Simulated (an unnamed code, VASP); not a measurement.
# Be2C in two plane-wave programs

Wanted: the spread between two codes on one cell, functional and k mesh.

Program: the unnamed code. Level of theory: plane waves, with VASP 6.6.1 beside it; single point at PBEsol. Results are calculated unless marked as measured.

The database entry behind the starting cell differs from later determinations by our own check (0.1 to 0.3 % short, probably kX units), so it need not match the best structure at ambient conditions.

## (1) Set-up

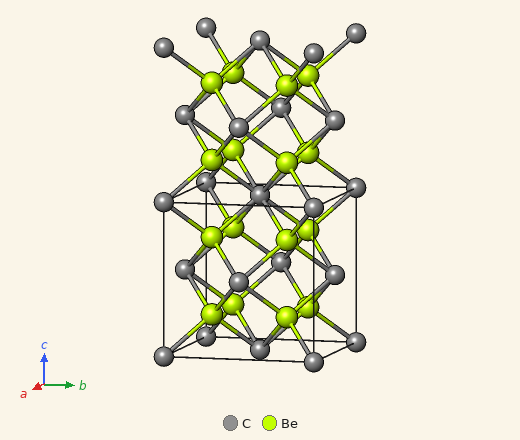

The starting structure, seen slightly off an axis (carbon grey, beryllium green). 1×1×2 cells are drawn. This picture shows the conventional cell, with its axes. Some periodic images of atoms are drawn too.

## (2) the unnamed code: single point, PBEsol

The unnamed code runs on its default PAW (the set named soft_2) files.

With cell and atoms fixed, the geometry can't cause a difference; cores, projectors, grids and the points listed under the comparison can.

input.yaml

```yaml
crystal:
  lattice:
    - [0.0, 2.165, 2.165]
    - [2.165, 0.0, 2.165]
    - [2.165, 2.165, 0.0]
  atoms:
    - { symbol: C, position: [0.0, 0.0, 0.0] }
    - { symbol: Be, position: [0.75, 0.75, 0.75] }
    - { symbol: Be, position: [0.25, 0.25, 0.25] }
hamiltonian:
  xc: pbesol
  pseudopotentials: { kind: paw }
kpoints:
  mp_grid: { grid: [8, 8, 8] }
scf:
  occupations: { method: gaussian, width: 0.05 }
  n_extra_bands: 4
output:
  forces: true
  stress: true
  eigenvalues: true
  write_density: true
  write_potential: true
  elf: true
  volumetric_format: npy
```

On the command line:

```
> dft run input.yaml --threads 2 --pin off --max-ram 4608MiB --backend cpu --events-out ev --progress --plain --runs-dir out
```

Numbers of over 12 decimals in the logs are rounded to 6 here.

Output:

```text
scf.n_extra_bands = 4 over 4 filled bands (N_el = 8.0): the run solves 8 bands
Engine: dft, aarch64-unknown-linux-gnu
Pseudopotentials: kind: paw
Pseudopotential: C, paw, valence charge 4, recommended cutoff 420 eV (normal), C.paw
Pseudopotential: Be, paw, valence charge 2, recommended cutoff 420 eV (normal), Be.paw
Functional definition: PBEsol
  exchange = pbesol_x
  correlation = pbesol_c
Crystal: 3 atoms, lattice volume = 20.296 Å³
Basis set: ecut = 420 eV, 411 PW (Γ), exchange–correlation on 48×48×48 points (8 copies of the dense FFT grid, shifted against one another)
Bands: 8, of which v1, the nominal top of the filled ones, is band 4 counted from 1 (3 counted from 0)
Symmetry: 48 space group operations
Space group: Fm-3m (ITA 225), of the structure as read, at distance tolerance 2.7e-5 Å
k-points: 29 of 512
Non-local potential: C, projectors of the file, l = 0: 2, l = 1: 2, l = 2: 1
Non-local potential: Be, projectors of the file, l = 0: 2, l = 1: 2, l = 2: 1
PAW form: soft (Blöchl's): semilocal exchange-correlation on the pseudo side does not see the compensation charge
PAW frozen core: C, regenerated for the run's functional, and the local potential with it (the file was generated under x = pbe(κ = 0.804, μ = 0.219515), c = pbe(β = 0.066725))
PAW frozen core: Be, regenerated for the run's functional, and the local potential with it (the file was generated under x = pbe(κ = 0.804, μ = 0.219515), c = pbe(β = 0.066725))
PAW one-centre angular grid: C, 110 points (default); XC on 64 Gauss nodes
PAW one-centre angular grid: Be, 110 points (default); XC on 64 Gauss nodes
Initial density: superposition of atomic densities (neutral atoms: chi_scale 0, normalization atom), corrected by the library's trained network
Initial wavefunctions: pseudopotential atomic-orbital guess
Functional: x = pbesol(κ = 0.804, μ = 0.123457), c = pbesol(β = 0.046)
SCF iter   1: F=—  HF=-428.168319 eV  |F-HF|=—  |Δ(HF+E_count)|=         —  Δρ=5.27e-3  dr2=6.91e-3  ethr=1.77e-3  ⟨swp⟩=5.2  Hψ=1720  notcnv=0
preconditioner: auto → none  [insulator: Δε(μ)=1.008 eV  Ē_g=13.850 eV  σ=0.050 eV  W_gap=1.00  n_scr=0 (ndim 8)  ℏωp=23.3 eV  f_vac=0.000  D(μ)=0.00/eV (n_scr^D=0)  ε∞_Penn≈3.8]
SCF iter   2: F=—  HF=-428.166238 eV  |F-HF|=—  |Δ(HF+E_count)|=   2.08e-3  Δρ=1.35e-3  dr2=2.76e-4  ethr=8.63e-5  ⟨swp⟩=2.3  Hψ=553  notcnv=0
SCF iter   3: F=—  HF=-428.166117 eV  |F-HF|=—  |Δ(HF+E_count)|=   1.21e-4  Δρ=4.20e-4  dr2=2.36e-5  ethr=3.45e-6  ⟨swp⟩=2.6  Hψ=336  notcnv=0
SCF iter   4: F=—  HF=-428.166073 eV  |F-HF|=—  |Δ(HF+E_count)|=   4.38e-5  Δρ=4.09e-5  dr2=1.39e-7  ethr=2.95e-7  ⟨swp⟩=2.0  Hψ=319  notcnv=0
iter 5 did not close the SCF: its close was put off for the readings that it lacked (scf_convergence_deferred on its scf_iter line)
SCF iter   5: F=-428.166073 eV  HF=-428.166073 eV  |F-HF|=1.62e-9  |Δ(HF+E_count)|=   1.71e-7  Δρ=3.39e-6  dr2=2.38e-9  ethr=1.74e-9  ⟨swp⟩=2.6  Hψ=358  notcnv=0
SCF iter   6: F=-428.166073 eV  HF=-428.166073 eV  |F-HF|=6.25e-13  |Δ(HF+E_count)|=  8.64e-10  Δρ=9.42e-8  dr2=1.31e-12  ethr=2.97e-11  ⟨swp⟩=3.9  Hψ=983  notcnv=0
SCF 1 converged in 6 iterations: F = -428.166073 eV  dr2 = 1.31e-12
  greatest PAW one-centre occupation: 0.619 electrons in one spin orbital (limit 2), on the C atom at site 0 (counted from 0), in its partial waves of l = 0
SCF converged after 6 iterations
Free energy (F): -428.166073 eV
Harris-Foulkes:  -428.166073 eV  (|F-HF|=6.25e-13)
Internal energy: -428.166073 eV  (E = F + TS)
E sigma→0 (E₀):  -428.166073 eV
Fermi energy:    10.071785 eV
--- Per-component energies (eV) ---
  E_band       = 24.762070
  E_kinetic    = 134.995354
  E_local      = -86.953651  (includes V_loc(G=0)·N_el)
  E_nonlocal   = 35.299158
  E_hartree    = 27.092263
  E_xc         = -88.718791
  E_vxc        = -103.280356  (∫ρ·V_xc dr)
  E_paw        = -209.788192  (= ΣΔE_a)
  E_vpaw       = -9.482979  (= ΣTr[D̂ρ^β])
  E_aug_tail   = 0.000008  (compensation charges beyond the density's cutoff)
  E_ewald      = -240.132385
  E_core_change = 0.040163  (= ΣΔE_core)
  E_smearing   = -0.000000  (= −TS)
  E_closure    = 0.000000  (closes the sum)
  Σ components = -428.166073   (vs F -428.166073, Δ=0.00e0)
--- Forces (eV/Å), atoms counted from 1 ---
  atom   1  C     -0.00000000    -0.00000000     0.00000000
  atom   2  Be    -0.00000000     0.00000000     0.00000000
  atom   3  Be    -0.00000000     0.00000000    -0.00000000
  max |Σ_I F_I| component: 4.63e-17 eV/Å
--- Stress (GPa, compression-positive) ---
       -2.707218      -0.000000       0.000000
       -0.000000      -2.707218       0.000000
        0.000000       0.000000      -2.707218
  P = ⅓ Tr σ = -2.7072 GPa (-27.072 kbar)
--- Band table (eV; the first three rows and the last of 29) ---
  k-point 0: bands = ["-5.4826", "9.5357", "9.5357", "9.5357", "13.6284", "13.6284", "13.6284", "16.2291"]
  k-point 1: bands = ["-5.2337", "7.6487", "9.0899", "9.0899", "14.2731", "14.2731", "14.7310", "16.8192"]
  k-point 2: bands = ["-4.5038", "4.6912", "8.3650", "8.3650", "14.9801", "14.9801", "15.6846", "18.0770"]
  k-point 28: bands = ["-1.5256", "3.2325", "3.6216", "3.6216", "15.1681", "17.6272", "19.0397", "19.0397"]
```

Elapsed: 1.1 s, on 2 threads of Arm Neoverse V1, shared host; peak memory 0.25 GiB.

The run ends at a pressure of -2.71 GPa.

## (3) VASP: single point, PBEsol

The same cell, functional, mesh and smearing now go to VASP, with its own data sets and cutoff.

Lines of VASP's logs that name or quote its potential files are left out.

INCAR

```
SYSTEM = Be2C
PREC = Accurate
ENCUT = 520
EDIFF = 1E-05
NELM = 100
ISMEAR = 0
SIGMA = 0.05
LREAL = .FALSE.
ALGO = Normal
GGA = PS
NBANDS = 10
LORBIT = 11
LWAVE = .FALSE.
LCHARG = .FALSE.
KPAR = 4
```

POSCAR

```
Be2C
1.0
    0.0000000000      2.1650000000      2.1650000000
    2.1650000000      0.0000000000      2.1650000000
    2.1650000000      2.1650000000      0.0000000000
C Be
1 2
Direct
    0.0000000000      0.0000000000      0.0000000000
    0.7500000000      0.7500000000      0.7500000000
    0.2500000000      0.2500000000      0.2500000000
```

KPOINTS

```
Automatic mesh
0
Gamma
8 8 8
0 0 0
```

PAW data sets: C and Be (PBE family, release 64).

On the command line:

```
> mpirun -np 4 vasp_std
```

Output:

```text
[banner, memory and clock lines left out]
running    4 mpi-ranks, on    1 nodes
 distrk:  each k-point on    1 cores,    4 groups
 distr:  one band on    1 cores,    1 groups

 POSCAR found type information on POSCAR C Be
 POSCAR found :  2 types and       3 ions
|                                                                             |
|               ----> ADVICE to this user running VASP <----                  |
|                                                                             |
|     You enforced a specific xc type in the INCAR file but a different       |
|     [... a line on the potential file left out ...]
|     I HOPE YOU KNOW WHAT YOU ARE DOING!                                     |
|                                                                             |

 LDA part: xc-table for (Slater+PW92), standard interpolation
 POSCAR, INCAR and KPOINTS ok, starting setup
 FFT: planning ... GRIDC
 FFT: planning ... GRID_SOFT
 FFT: planning ... GRID
 WAVECAR not read
 entering main loop
       N       E                     dE             d eps       ncg     rms          rms(c)
DAV:   1     0.438088399353E+01    0.43809E+01   -0.41130E+03   580   0.741E+02
DAV:   2    -0.187740112890E+02   -0.23155E+02   -0.22531E+02   820   0.128E+02
DAV:   3    -0.194481258180E+02   -0.67411E+00   -0.66969E+00   718   0.181E+01
DAV:   4    -0.194518961343E+02   -0.37703E-02   -0.37687E-02   760   0.159E+00
DAV:   5    -0.194519084503E+02   -0.12316E-04   -0.12316E-04   736   0.715E-02    0.523E+00
DAV:   6    -0.184725247034E+02    0.97938E+00   -0.29740E+00   614   0.882E+00    0.211E+00
DAV:   7    -0.184229044496E+02    0.49620E-01   -0.18102E-01   772   0.302E+00    0.125E+00
DAV:   8    -0.184104362371E+02    0.12468E-01   -0.11739E-02   658   0.107E+00    0.220E-01
DAV:   9    -0.184102386122E+02    0.19762E-03   -0.44124E-04   692   0.131E-01    0.119E-01
DAV:  10    -0.184102418706E+02   -0.32585E-05   -0.12788E-04   720   0.739E-02    0.790E-03
DAV:  11    -0.184102411193E+02    0.75134E-06   -0.67837E-06   332   0.162E-02
   1 F= -.18410241E+02 E0= -.18410241E+02  d E =-.189183E-10
```

OUTCAR, selected parts (step 3):

```text
ion  position               nearest neighbor table
   1  0.000  0.000  0.000-   2 1.87   2 1.87   2 1.87   2 1.87   3 1.87   3 1.87   3 1.87   3 1.87

  LATTYP: Found a face centered cubic cell.
 ALAT       =     4.3300000000

 Subroutine GETGRP returns: Found 48 space group operations
 (whereof 48 operations were pure point group operations)

The static configuration has the point symmetry O_h .

 Found     29 irreducible k-points:

   k-points           NKPTS =     29   k-points in BZ     NKDIM =     29   number of bands    NBANDS=     10

   dimension x,y,z NGX =    24 NGY =   24 NGZ =   24
   dimension x,y,z NGXF=    48 NGYF=   48 NGZF=   48

   ENCUT  =  520.0 eV  38.22 Ry    6.18 a.u.   5.69  5.69  5.69*2*pi/ulx,y,z

   NELECT =       8.0000    total number of electrons

 k-points in reciprocal lattice and weights: Automatic mesh
   0.00000000  0.00000000  0.00000000       0.002
   0.12500000  0.00000000  0.00000000       0.016
   0.25000000  0.00000000  0.00000000       0.016
   0.37500000  0.00000000  0.00000000       0.016
   0.50000000  0.00000000  0.00000000       0.008
   0.12500000  0.12500000  0.00000000       0.012
   0.25000000  0.12500000  0.00000000       0.047
   0.37500000  0.12500000  0.00000000       0.047
   0.50000000  0.12500000  0.00000000       0.047
[...]
-0.37500000  0.50000000  0.12500000       0.023
  -0.25000000  0.50000000  0.25000000       0.012

 average (electrostatic) potential at core
       1 -46.2150       2 -31.8783       3 -31.8783

 E-fermi :   7.8886

 k-point     1 :       0.0000    0.0000    0.0000
  band No.  band energies     occupation
      1      -7.3420      2.00000
      2       7.6887      2.00000
      3       7.6887      2.00000
      4       7.6887      2.00000
      5      11.7725      0.00000
      6      11.7725      0.00000
      7      11.7725      0.00000
      8      14.3892      0.00000
      9      20.7678      0.00000
    ...

 k-point     2 :       0.1250    0.0000    0.0000
  band No.  band energies     occupation
      1      -7.0927      2.00000
      2       5.7978      2.00000
      3       7.2413      2.00000
      4       7.2413      2.00000
      5      12.4184      0.00000
      6      12.4184      0.00000
      7      12.8797      0.00000
      8      14.9763      0.00000
      9      19.4021      0.00000
    ...

 k-point     3 :       0.2500    0.0000    0.0000
  band No.  band energies     occupation
      1      -6.3615      2.00000
      2       2.8384      2.00000
      3       6.5158      2.00000
      4       6.5158      2.00000
      5      13.1253      0.00000
      6      13.1253      0.00000
      7      13.8401      0.00000
      8      16.2286      0.00000
      9      18.9107      0.00000
    ...

  Total       -0.2565478     -0.2565478     -0.2565478      0.0000000      0.0000000     -0.0000000
  in kB      -20.2523362    -20.2523362    -20.2523362      0.0000000      0.0000000     -0.0000000
  external PRESSURE =     -20.2523362 kB  Pullay stress =       0.0000000 kB

  energy-cutoff  :      520.00
  volume of cell :       20.30
      direct lattice vectors                 reciprocal lattice vectors
     0.000000000  2.165000000  2.165000000    -0.230946882  0.230946882  0.230946882
     2.165000000  0.000000000  2.165000000     0.230946882 -0.230946882  0.230946882
     2.165000000  2.165000000  0.000000000     0.230946882  0.230946882 -0.230946882

 POSITION                                       TOTAL-FORCE (eV/Angst)
 -----------------------------------------------------------------------------------
      0.00000      0.00000      0.00000         0.000000     -0.000000      0.000000
      3.24750      3.24750      3.24750         0.000000      0.000000      0.000000
      1.08250      1.08250      1.08250        -0.000000     -0.000000     -0.000000
 -----------------------------------------------------------------------------------
    total drift:                               -0.000000     -0.000000      0.000000

  FREE ENERGIE OF THE ION-ELECTRON SYSTEM (eV)
  ---------------------------------------------------
  free  energy   TOTEN  =       -18.4102411193 eV

  energy  without entropy=      -18.4102411193  energy(sigma->0) =      -18.41024112

 total charge
# of ion       s       p       d       tot
------------------------------------------
    1        0.800   1.688   0.000   2.489
    2        0.427   0.848   0.000   1.275
    3        0.427   0.848   0.000   1.275
--------------------------------------------------
tot          1.654   3.385   0.000   5.039

[... 3 further parts left out ...]
```

The run ends at a pressure of -2.03 GPa.

## (4) Comparison

Known differences besides the PAW data sets themselves: the cutoff is 420 eV in the unnamed code and 520 eV in VASP; the unnamed code makes its cores anew for this functional, VASP keeps those of its PBE data sets; VASP leaves aspherical gradient terms in its spheres out (LASPH is not set), the unnamed code keeps them. Total energies have different zeros and are not compared.

Compared:

```csv
quantity,unnamed code,VASP,difference
pressure (GPa),-2.71,-2.03,-0.68
gap on the k mesh (eV),1.072,1.059,+0.013
```

The unnamed code's pressure holds a Pulay correction of 0.27 GPa; VASP's holds none.

## (5) Outcome

```
difference in gap on the k mesh (single point, PBEsol) : 0.013 eV
difference in pressure (single point, PBEsol)          : -0.68 GPa
```

What this shows: The difference in pressure is -0.68 GPa (single point, PBEsol), within the 1 GPa picked in this series as the mark of a large difference. Differences of this kind measure data sets and numerical settings, not the functional's error against experiment.

[Lines on the potential files, build, host, timing and source positions are cut from VASP's logs without a mark.]

[Logs are printed without paths, hosts, clocks, repeated set-up lines and the standing remarks that a program may print on its own settings, such as how far it seeks lower states.]

[Hosts, paths, dates, database ids (printed as entryN), source tags and the programs' standing remarks are cut or masked in the printed files.]
